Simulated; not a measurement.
# MoP (P-6m2): coupling and resistivity by level of theory

How much do the functional and the lattice constant change phonon scattering in MoP (P-6m2)? The first relaxation steps of the session are not shown, so no cell shown is the starting entry, unless a step says so.

Method: DFT PBE, scalar-relativistic, plane waves, PAW, in the first sound run; inputs show where later runs differ.

**Measured values to reproduce.**

“Extremely high conductivity observed in the triple point topological metal MoP” (2019, pmc:6554310) reports for MoP, by specific heat (single crystal grown by chemical vapor transport): Sommerfeld coefficient γ (electronic specific heat coefficient) 2.37 mJ/(mol K²).

**1. The cell after earlier relaxation steps**

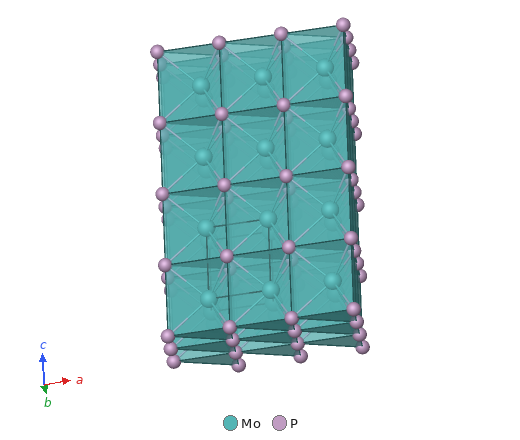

The starting structure, seen from a free direction (molybdenum teal, phosphorus pink). 2×2×3 cells are drawn. Some periodic images of atoms are drawn too.

**2. Tight relaxation**

Residual forces and stress shift phonon frequencies, so the cell is relaxed again, with tight thresholds and the mesh and smearing of this input. Earlier relaxation steps are not shown.

Contents of input.yaml:

```yaml
crystal:
  lattice:
    - [3.2413436317, 0.0, 0.0]
    - [-1.6206718159, 2.8070859275, 0.0]
    - [0.0, 0.0, 3.194181606]
  atoms:
    - { symbol: Mo, position: [0.0, 0.0, 0.0] }
    - { symbol: P, position: [0.3333333333, 0.6666666667, 0.5] }
kpoints:
  mp_grid: { grid: [12, 12, 10] }
hamiltonian:
  xc: pbe
scf:
  occupations: { method: methfessel_paxton, width: 0.2 }
output:
  forces: true
  stress: true
  eigenvalues: true
relax:
  adjacent_minimum: "off"
  f_tol: 0.001
  max_steps: 60
  cell: { stress_tol: 0.01 }
```

Run with:

```bash
> dft run input.yaml --threads 16 --pin off --max-ram 122880MiB --backend cuda --events-out ev --progress --plain --runs-dir out
```

Numbers of over 12 decimals in the logs are rounded to 6 here.

What it wrote:

```text
[the first part of the log is left out]
  E_hartree    = 359.782880
  E_xc         = -247.243164
  E_vxc        = -292.870053  (∫ρ·V_xc dr)
  E_paw        = -3770.779602  (= ΣΔE_a)
  E_vpaw       = -151.632974  (= ΣTr[D̂ρ^β])
  E_aug_tail   = 0.000053  (compensation charges beyond the density's cutoff)
  E_ewald      = -1712.814305
  E_smearing   = -0.000286  (= −TS)
  E_closure    = 0.000000  (closes the sum)
  Σ components = -5713.064883   (vs F -5713.064883, Δ=0.00e0)
--- Forces (eV/Å), atoms counted from 1 ---
  atom   1  Mo     0.00000000     0.00000000     0.00000000
  atom   2  P      0.00000000     0.00000000     0.00000000
  max |Σ_I F_I| component: 3.15e-16 eV/Å
--- Stress (GPa, compression-positive) ---
        0.006179      -0.000000      -0.000000
       -0.000000       0.006179      -0.000000
       -0.000000      -0.000000      -0.000052
  P = ⅓ Tr σ = 0.0041 GPa (0.041 kbar)
--- Band table (eV; the first three rows and the last of 114) ---
  k-point 0: bands = ["-44.1922", "-18.3337", "-18.1398", "-18.1398", "3.1660", "12.9097", "13.7208", "13.7208", "16.3396", "17.2810", "17.2810", "21.0787", "21.0787", "22.4815"]
  k-point 1: bands = ["-44.1903", "-18.3617", "-18.1373", "-18.1373", "3.3263", "12.7037", "13.7961", "13.7961", "16.2726", "16.8885", "16.8885", "21.3678", "21.3678", "22.6220"]
  k-point 2: bands = ["-44.1855", "-18.4343", "-18.1309", "-18.1309", "3.7845", "11.9771", "13.9992", "13.9992", "16.1462", "16.1462", "16.4485", "21.4571", "21.4571", "22.9924"]
  k-point 113: bands = ["-44.1401", "-18.5399", "-18.3384", "-18.3109", "6.2298", "10.2175", "11.3431", "13.7929", "15.7302", "18.5375", "20.2136", "21.1364", "21.2528", "21.8921"]
--- Relaxed structure (2 steps of the walk, 2 accepted, 1 SCFs on fresh bases) ---
  F+E_penalty+E_count = -5713.06488348 eV   max|allowed force component| = 2.776e-17 eV/Å   (the final SCF, on the basis selected at the relaxed cell)
  cell:  # Å, volume = 29.0603 Å³
    - [3.241191, 2.8866089445409502e-11, 0]
    - [-1.620596, 2.806954, 0]
    - [0, 0, 3.194183]
  atoms:
    - { symbol: Mo, position: [0, -3.700743415524894e-17, 0] }
    - { symbol: P, position: [0.333333, 0.666667, 0.5] }
```

Run time: 2.3 s. Hardware: 1 × NVIDIA GB200 with 16 threads of Arm Neoverse V2, shared host; peak memory 1.1 GiB; 6.2 s of CPU time.

Little changed from the start: no atom moved by 0.005 Å and no cell edge by 0.1 %.

Numbers from this step:

```
pressure          : 0.004102 GPa
volume per atom   : 14.53 Å³/atom
metallic on mesh  : yes
gap on the k-mesh : 0 eV
```

The largest force is now zero by symmetry and the largest stress component 0.0062 GPa.

**3. Tight relaxation (LDA, PAW)**

The cell is relaxed at this level, with tight thresholds.

This step: DFT LDA, scalar-relativistic, plane waves, PAW.

input.yaml, as its differences from that of step 2:

```diff
@@ -11,3 +11,3 @@
 hamiltonian:
-  xc: pbe
+  xc: lda
 scf:
```

Total energies of two functionals don't compare.

What it wrote:

```text
[the first part of the log is left out]
  E_xc         = -247.088087
  E_vxc        = -294.092932  (∫ρ·V_xc dr)
  E_paw        = -3629.927041  (= ΣΔE_a)
  E_vpaw       = -156.222207  (= ΣTr[D̂ρ^β])
  E_aug_tail   = 0.000032  (compensation charges beyond the density's cutoff)
  E_ewald      = -1737.726795
  E_core_change = 0.590168  (= ΣΔE_core)
  E_smearing   = -0.000135  (= −TS)
  E_closure    = -0.000000  (closes the sum)
  Σ components = -5570.383248   (vs F -5570.383248, Δ=0.00e0)
[...]
--- Stress (GPa, compression-positive) ---
       -0.000252      -0.000000      -0.000000
       -0.000000      -0.000252      -0.000000
       -0.000000      -0.000000       0.000219
  P = ⅓ Tr σ = -0.0001 GPa (-0.001 kbar)
--- Band table (eV; the first three rows and the last of 114) ---
[...]
--- Relaxed structure (6 steps of the walk, 6 accepted, 2 SCFs on fresh bases) ---
[...]
cell:  # Å, volume = 27.8346 Å³
    - [3.191320, 2.8421942875823515e-11, 0]
    - [-1.595660, 2.763765, 0]
    - [0, 0, 3.155828]
  atoms:
    - { symbol: Mo, position: [0, -3.700743415524894e-17, 0.0] }
    - { symbol: P, position: [0.333333, 0.666667, 0.5] }
```

Elapsed: 4.2 s, on 1 × NVIDIA GB200 with 16 threads; peak memory 1.1 GiB.

Relaxation path:

| step | energy less that of the first step (eV) | largest force component (eV/Å) | pressure (GPa) | volume (Å³) |
| --- | --- | --- | --- | --- |
| 1 | 0.0000 | 0.0000 | -9.73 | 29.06 |
| 2 | -0.0320 | 0.0000 | 3.57 | 27.40 |
| 3 | -0.0384 | 0.0000 | -0.07 | 27.86 |
| 4 | -0.0387 | 0.0000 | -0.03 | 27.84 |
| 5 | -0.0387 | 0.0000 | 0.00 | 27.84 |
| 6 | -0.0384 | 0.0000 | -0.01 | 27.84 |
| 7 | -0.0384 | 0.0000 | 0.00 | 27.83 |
| 8 | -0.0384 | 0.0000 | 0.00 | 27.83 |

The log counts 2 steps on a newly chosen plane-wave basis, not all of them marked here; energy and pressure can jump at such steps.

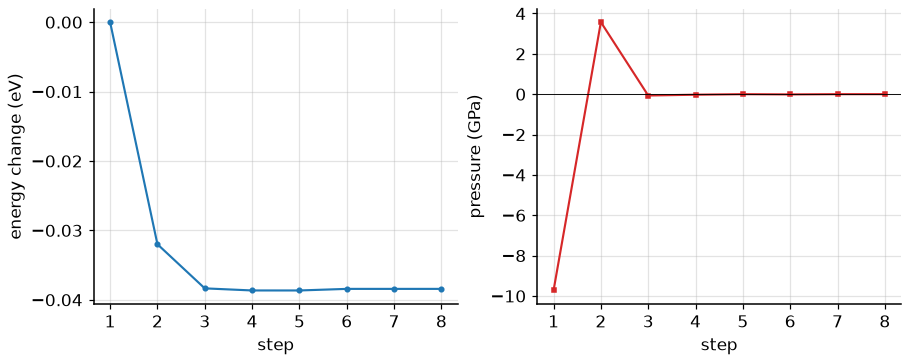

Energy and pressure along the relaxation.

| conventional cell, symmetrised | before | after | change |
| --- | --- | --- | --- |
| a (Å) | 3.241 | 3.191 | -1.5 % |
| b (Å) | 3.241 | 3.191 | -1.5 % |
| c (Å) | 3.194 | 3.156 | -1.2 % |
| volume (Å³/atom) | 14.53 | 13.92 | -4.2 % |

The relaxed structure:

```xyz
2
Lattice="3.1913 0.0000 0.0000 -1.5957 2.7638 0.0000 0.0000 0.0000 3.1558" Properties=species:S:1:pos:R:3 pbc="T T T"
Mo    0.0000    0.0000    0.0000
P     0.0000    1.8425    1.5779
```

This step gave:

- pressure: -9.51e-5 GPa
- volume per atom: 13.92 Å³/atom

The largest force is now zero by symmetry and the largest stress component 2.5e-4 GPa, small enough for phonons.

**4. Coupling and resistivity: LDA at its own relaxed cell**

The functional sets the lattice constant, the bands and the force constants.

Contents of input.yaml:

```yaml
crystal:
  lattice:
    - [3.1913204851, 0.0, 0.0]
    - [-1.5956602426, 2.7637646117, 0.0]
    - [0.0, 0.0, 3.1558281518]
  atoms:
    - { symbol: Mo, position: [0.0, 0.0, 0.0] }
    - { symbol: P, position: [0.3333333333, 0.6666666667, 0.5] }
kpoints:
  mp_grid: { grid: [12, 12, 12] }
hamiltonian:
  xc: lda
scf:
  occupations: { method: methfessel_paxton, width: 0.2 }
output:
  eigenvalues: true
phonons:
  method: dfpt
  qmesh: [6, 6, 4]
  temperatures: { t_max: 1000, t_step: 50 }
  qpath:
    path:
      - [[0.0, 0.0, 0.0], [0.5, 0.0, 0.0], [0.33333333, 0.33333333, 0.0], [0.0, 0.0, 0.0], [0.0, 0.0, 0.5], [0.5, 0.0, 0.5], [0.33333333, 0.33333333, 0.5], [0.0, 0.0, 0.5]]
      - [[0.5, 0.0, 0.5], [0.5, 0.0, 0.0]]
    npoints: 6
  electrical_resistivity:
    mesh: [24, 24, 16]
    temperatures: [20.0, 50.0, 80.0, 100.0, 150.0, 200.0, 273.0, 300.0, 400.0, 500.0, 600.0, 800.0]
  superconductivity: { mesh: [24, 24, 16] }
```

What it wrote:

```text
[...]
Crystal: 2 atoms, lattice volume = 27.835 Å³
Basis set: ecut = 420 eV, 551 PW (Γ), exchange–correlation on 48×48×48 points (8 copies of the dense FFT grid, shifted against one another)
Bands: 14, of which v1, the nominal top of the filled ones, is band 10 counted from 1 (9 counted from 0)
Symmetry: 12 space group operations
k-points: 133 of 1728 (time reversal used)
[...]
SCF iter   1: F=—  HF=-5570.383921 eV  |F-HF|=—  |Δ(HF+E_count)|=         —  Δρ=9.06e-3  dr2=8.95e-3  ethr=1.77e-3  ⟨swp⟩=5.0  Hψ=10874  notcnv=0
[...]
SCF iter   2: F=—  HF=-5570.383091 eV  |F-HF|=—  |Δ(HF+E_count)|=   8.30e-4  S|Δr|=    0.00e0  Δρ=5.10e-3  dr2=3.15e-3  ethr=4.71e-5  ⟨swp⟩=1.0  Hψ=2926  notcnv=0
[...]
SCF iter   7: F=-5570.382690 eV  HF=-5570.382690 eV  |F-HF|=9.09e-13  |Δ(HF+E_count)|=  1.36e-11  S|Δr|=    0.00e0  Δρ=1.24e-7  dr2=2.09e-12  ethr=1.00e-12  ⟨swp⟩=5.5  Hψ=7417  notcnv=0
SCF 1 converged in 7 iterations: F = -5570.382690 eV  dr2 = 2.09e-12
[...]
phonons: the bands overlap, so this run is a metal and interpolates without the dipole-dipole term. If the crystal is really an insulator or semiconductor, its LO-TO splitting is missing
[...]
NSCF: frozen V_eff on 133 k-points, pencils in batches of 32, up to order 56
[...]
NSCF: frozen V_eff on 133 k-points
[...]
DFPT response loops at q = (0, 0, 0) (fractional): preconditioner auto → Kerker (q_TF=auto, 2.560 Å⁻¹) (partly filled bands, converged f_vac=0.000); β = 1.00, the filter's whole step (`scf.mixing.beta` (0.50) is not read by the response loops under this deck's `scf.mixing.preconditioner`; to damp them name `kerker` or `kerker_dos`, under which they read `scf.mixing.beta`, and type it under 1.00, their step now; both keys bind the ground state too); Anderson in place of MSR1; while a model of the screening serves, it and β = 1 on shorter waves in the place of filter and β
[...]
SCF 2 converged in 7 iterations: F = -5570.382690 eV  dr2 = 2.07e-12
[...]
SCF converged after 7 iterations
[...]
Hall coefficient in a weak field at 50 K (a third of the trace): -1.084e-10 m³/C (as a tensor it moves by 20.8 % between the two finest meshes); by each state's relaxation time: -1.382e-10 m³/C; by a constant relaxation time: -3.799e-11 m³/C
  mean free path at 80 K (of a tensor a third of its trace): 202 nm by what each carries, 161 by the Fermi surface alone
[...]
the resistivity times a path that all electrons share, by the Fermi surface of the deck's mesh alone (a third of the trace): 1.114e-15 Ω·m²
  not converged in the mesh (λ; λ_tr; the resistivity at 20 K by 17.61 %; the resistivity at 50 K by 17.08 %; the resistivity at 80 K by 28.20 %; the resistivity at 100 K by 30.01 %; the resistivity at 150 K by 29.77 %; the resistivity at 200 K by 28.71 %; the resistivity at 273 K by 27.75 %; the resistivity at 300 K by 27.53 %; the resistivity at 400 K by 26.98 %; the resistivity at 500 K by 26.55 %; the resistivity [...]
  vibrations of 144 cells: unjudged by the run; compare a larger repeat
  the changes of the potential over all sites missed a rigid shift's by 0.00 % (the site terms' by 0.02 %)
  at the force constants' own smearing the fine mesh and the k-points of their solves give squared frequencies that differ by 7.5 % of the larger at the most, at (0.3333, 0.3333, -0.5)
--- Superconductivity: potentials and phonons of a 6×6×4 supercell ---
           mesh         λ    ħω_log (meV)  μ* declared at (meV)
       24×24×16    0.2620          29.028               34.236
        12×12×8    0.2495          28.812               33.839
          6×6×4    0.2011          29.708               34.798
  λ by the species' shares of the modes' patterns: Mo 0.1636, P 0.0984
  with the Fermi level up to 56.5 meV (the hardest mode) off, states and modes as they are: density of states 0.3532 to 0.3935 /eV of one spin and cell, λ 0.2556 to 0.2689
  transition temperature on the deck's mesh (K), isotropic and anisotropic, restricted to the Fermi surface (FSR) and over the full bandwidth (FBW), and the last with the density of states resolved in a narrower window:
        μ*   McMillan   Allen–Dynes      iso. FSR      iso. FBW    aniso. FSR    aniso. FBW  narrow window
      0.08      0.119         0.120         0.110         0.110         0.250         0.250          0.250
      0.10      0.034         0.035    none_found    none_found         0.114         0.114          0.114
      0.12      0.006         0.006    none_found    none_found    none_found    none_found     none_found
      0.13      0.002         0.002    none_found    none_found    none_found    none_found     none_found
      0.14      0.001         0.001    none_found    none_found    none_found    none_found     none_found
      0.16      0.000         0.000    none_found    none_found    none_found    none_found     none_found
      0.20      0.000         0.000    none_found    none_found    none_found    none_found     none_found
  none_found: no transition down to 0.1 K
  isotope coefficients −∂ln Tc/∂ln M under μ* = 0.13, the force constants as they are, of the isotropic transitions restricted to the Fermi surface and over the full bandwidth: Mo - and -, P - and -
  gaps at the Fermi level over the full bandwidth under μ* = 0.1, 0.029 K: 0.000 to 0.025 meV
  not converged in the mesh (λ): between neighbouring meshes, the two finest first, λ moves by 4.77 % and 19.40 % and the anisotropic transition temperature over the full bandwidth at μ* = 0.13 by nothing (neither mesh has one) and nothing (neither mesh has one); converged means that the two finest part by at most 2.00 % and 5.00 %
  vibrations of 144 cells: unjudged by the run; compare a larger repeat
[...]
```

Run time: 72 s. Hardware: 1 × NVIDIA GB200 with 16 threads; peak memory 7.9 GiB.

In the SCF lines HF is the Harris–Foulkes energy and dr2 the Hartree energy of the density residual, in eV; the loop may stop once dr2 is under the threshold and the program's other checks hold. Hψ counts applications of the Hamiltonian.

Numbers from this step:

| Property | Result |
| --- | --- |
| zero-point energy | 0.1098 eV/cell |
| share of imaginary modes in the plain interpolation between solved wavevectors | 0 |
| highest frequency, solved or plainly interpolated | 459.6 cm⁻¹ |
| Debye temperature (second moment) | 583 K |
| resistivity at 300 K | 9.925 μΩ cm, mean of the axes |
| coupling constant λ | 0.262 |
| density of states at the Fermi level | 0.3745 states/eV a spin and cell |
| log mean phonon energy ħω_log | 29.03 meV |
| transport coupling constant λ_tr | 0.3, 0.3, 0.3172 (xx, yy, zz) |
| Drude plasma energy | 5.321, 5.321, 6.193 eV (xx, yy, zz) |
| resistivity times mean free path | 12.27, 12.27, 8.86 × 10⁻¹⁶ Ω m² (xx, yy, zz) |
| second-moment phonon energy ħω₂ | 34.24 meV |
| coupling λ by branch | 0.089, 0.0552, 0.0356, 0.0253, 0.0201, 0.0368 (branches by rank of frequency) |

Solved on the 6×6×4 mesh alone; all other wavevectors are interpolated. The phonon branches at the labelled points (cm⁻¹):

| point | branch 1 | branch 2 | branch 3 | branch 4 | branch 5 | branch 6 |
| --- | --- | --- | --- | --- | --- | --- |
| Γ | 0 | 0 | 0 | 413 | 414 | 414 |
| M | 127 | 209 | 234 | 361 | 393 | 449 |
| K | 186 | 216 | 223 | 355 | 392 | 431 |
| Γ | 0 | 0 | 0 | 413 | 414 | 414 |
| A | 204 | 204 | 292 | 309 | 309 | 460 |
| L | 177 | 220 | 245 | 355 | 405 | 427 |
| H | 188 | 230 | 246 | 383 | 398 | 409 |
| A | 204 | 204 | 292 | 309 | 309 | 460 |
| jump to L | 177 | 220 | 245 | 355 | 405 | 427 |
| M | 127 | 209 | 234 | 361 | 393 | 449 |

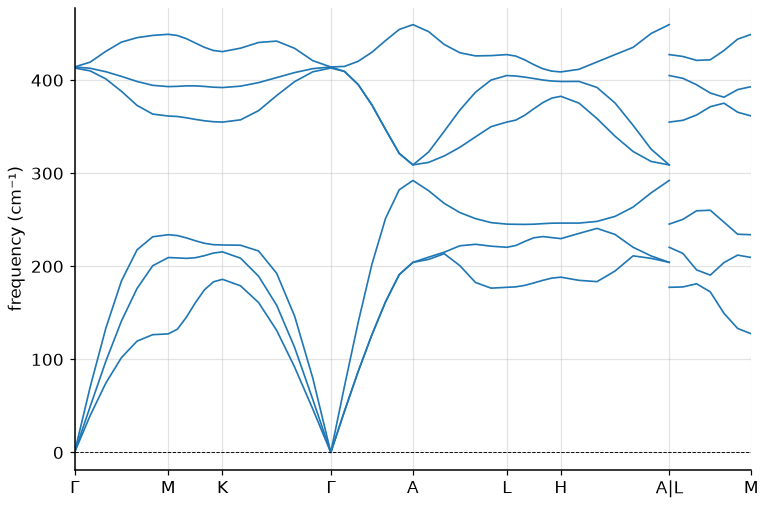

Phonon branches along the path.

The Eliashberg function α²F has structure finer than the step of the table below, so its rows give means over 2.5 meV, whole bins alone (the curve runs from 0.221 to 56.3 meV). Peaks (meV: height): α²F 22.30: 0.354, 28.04: 0.176, 32.45: 0.0932, 48.79: 0.308, 51.88: 0.320; α²F tr 22.30: 0.505, 28.04: 0.234, 32.45: 0.113, 48.79: 0.400, 51.88: 0.369.

Eliashberg function α²F against phonon energy; means over each step:

| phonon energy (meV) | α²F | α²F tr |
| --- | --- | --- |
| 2.5 | 7.9e-5 | 0 |
| 5.0 | 6.1e-4 | 1.4e-4 |
| 7.5 | 0.00161 | 8.6e-4 |
| 10.0 | 0.00360 | 0.00272 |
| 12.5 | 0.00835 | 0.00765 |
| 15.0 | 0.0198 | 0.0193 |
| 17.5 | 0.0449 | 0.0470 |
| 20.0 | 0.0927 | 0.113 |
| 22.5 | 0.227 | 0.314 |
| 25.0 | 0.153 | 0.191 |
| 27.5 | 0.131 | 0.171 |
| 30.0 | 0.0953 | 0.126 |
| 32.5 | 0.0605 | 0.0742 |
| 35.0 | 0.00234 | 0.00228 |
| 37.5 | 5.7e-5 | 2.5e-5 |
| 40.0 | 0.00333 | 0.00219 |
| 42.5 | 0.0238 | 0.0206 |
| 45.0 | 0.0995 | 0.102 |
| 47.5 | 0.188 | 0.202 |
| 50.0 | 0.147 | 0.161 |
| 52.5 | 0.238 | 0.243 |
| 55.0 | 0.117 | 0.0686 |

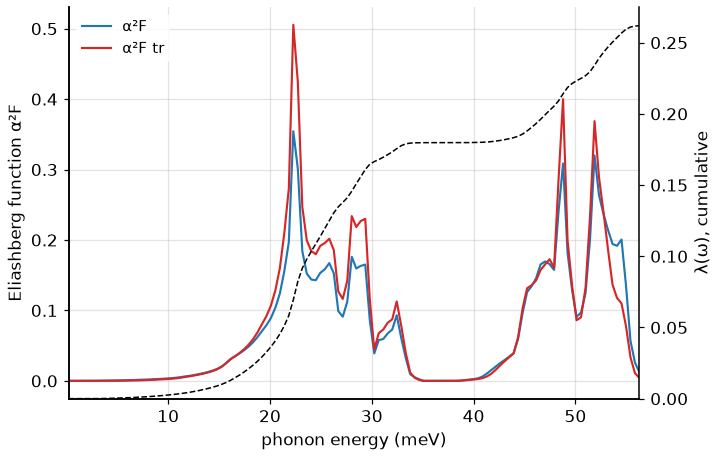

Eliashberg function α²F, plotted against phonon energy. The dashed line is the running λ.

Phonon-limited, linearised Boltzmann equation on a 24x24x16 mesh. Table of resistivity by temperature; values in μΩ cm:

| temperature (K) | along x | along z |
| --- | --- | --- |
| 20 | 4.6e-4 | 7.6e-4 |
| 50 | 0.127 | 0.100 |
| 80 | 0.772 | 0.534 |
| 100 | 1.48 | 1.00 |
| 150 | 3.73 | 2.56 |
| 200 | 6.17 | 4.33 |
| 273 | 9.67 | 6.96 |
| 300 | 10.9 | 7.91 |
| 400 | 15.5 | 11.4 |
| 500 | 19.9 | 14.7 |
| 600 | 24.2 | 18.1 |
| 800 | 32.7 | 24.8 |

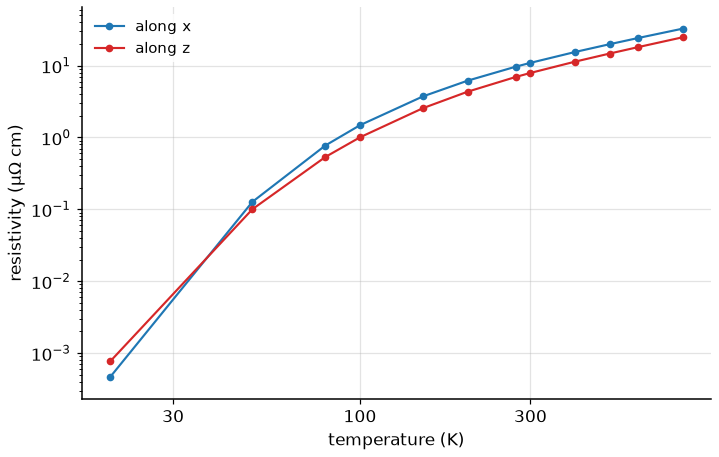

Resistivity, plotted against temperature.

Resistivity, by row:

| T (K) | ρ_xx (μΩ cm) | ρ_yy | ρ_zz | ρ by Ziman's lowest order, mean | ρ by relaxation times, mean | within 2 % of the coarser mesh |
| --- | --- | --- | --- | --- | --- | --- |
| 20 | 4.63e-4 | 4.63e-4 | 7.63e-4 | 0.001592 | 0.001488 | no |
| 50 | 0.1269 | 0.1269 | 0.1002 | 0.2134 | 0.1276 | no |
| 80 | 0.7724 | 0.7724 | 0.5344 | 0.9976 | 0.6923 | no |
| 100 | 1.48 | 1.48 | 1.004 | 1.725 | 1.291 | no |
| 150 | 3.726 | 3.726 | 2.555 | 3.837 | 3.193 | no |
| 200 | 6.167 | 6.167 | 4.331 | 6.069 | 5.298 | no |
| 273 | 9.671 | 9.671 | 6.956 | 9.297 | 8.359 | no |
| 300 | 10.93 | 10.93 | 7.909 | 10.47 | 9.466 | no |
| 400 | 15.48 | 15.48 | 11.36 | 14.74 | 13.46 | no |
| 500 | 19.88 | 19.88 | 14.73 | 18.92 | 17.34 | no |
| 600 | 24.21 | 24.21 | 18.08 | 23.06 | 21.17 | no |
| 800 | 32.69 | 32.69 | 24.8 | 31.26 | 28.73 | no |

Some points of the scattering mesh along the symmetry lines, up to three branches each (those of largest λ), at most 39 rows; the frequencies are those of the scattering step, which can differ from the solved and plainly interpolated ones; single rows converge slowly. Mode couplings:

| q1 | q2 | q3 | branch | ħω (meV) | λ_q | half width (meV) |
| --- | --- | --- | --- | --- | --- | --- |
| 0.2917 | 0 | 0 | 3 | 25.36 | 0.0863 | 0.0653 |
| 0.2917 | 0 | 0 | 4 | 47.46 | 0.0281 | 0.0743 |
| 0.2917 | 0 | 0 | 6 | 54.9 | 0.0727 | 0.258 |
| 0.4167 | 0.1667 | 0 | 1 | 20.24 | 0.0942 | 0.0454 |
| 0.4167 | 0.1667 | 0 | 2 | 25.9 | 0.107 | 0.0848 |
| 0.4167 | 0.1667 | 0 | 3 | 28.64 | 0.112 | 0.108 |
| 0.0833 | 0.0833 | 0 | 1 | 8.58 | 0.0695 | 0.00602 |
| 0.0833 | 0.0833 | 0 | 5 | 51.04 | 0.0625 | 0.192 |
| 0.0833 | 0.0833 | 0 | 6 | 53.33 | 0.0846 | 0.283 |
| 0 | 0 | 0.3125 | 4 | 43.78 | 0.0209 | 0.0472 |
| 0 | 0 | 0.3125 | 5 | 43.78 | 0.0209 | 0.0472 |
| 0 | 0 | 0.3125 | 6 | 55.39 | 0.0789 | 0.285 |
| 0.1667 | 0 | 0.5 | 1 | 26.48 | 0.0294 | 0.0242 |
| 0.1667 | 0 | 0.5 | 2 | 26.79 | 0.00784 | 0.00662 |
| 0.1667 | 0 | 0.5 | 6 | 54.87 | 0.0486 | 0.172 |
| 0.4583 | 0 | 0.5 | 1 | 22.37 | 0.161 | 0.0949 |
| 0.4583 | 0 | 0.5 | 2 | 27.77 | 0.032 | 0.029 |
| 0.4583 | 0 | 0.5 | 3 | 30.43 | 0.0174 | 0.0189 |
| 0.2083 | 0.2083 | 0.5 | 1 | 22.74 | 0.135 | 0.0822 |
| 0.2083 | 0.2083 | 0.5 | 2 | 30.06 | 0.0329 | 0.035 |
| 0.2083 | 0.2083 | 0.5 | 6 | 52.39 | 0.0266 | 0.0858 |
| 0.5 | 0 | 0.4375 | 1 | 22.27 | 0.165 | 0.0964 |
| 0.5 | 0 | 0.4375 | 2 | 27.22 | 0.0343 | 0.0299 |
| 0.5 | 0 | 0.4375 | 3 | 30.72 | 0.0191 | 0.0212 |
| 0.5 | 0 | 0 | 2 | 26.01 | 0.0419 | 0.0333 |
| 0.5 | 0 | 0 | 3 | 29.49 | 0.109 | 0.112 |
| 0.5 | 0 | 0 | 4 | 44.92 | 0.0357 | 0.0848 |

(Continued in part 2 of 3.)

[Logs are printed without paths, hosts, clocks, repeated set-up lines and the standing remarks that a program may print on its own settings, such as how far it seeks lower states.]

[Hosts, paths, dates, database ids (printed as entryN), source tags and the programs' standing remarks are cut or masked in the printed files.]
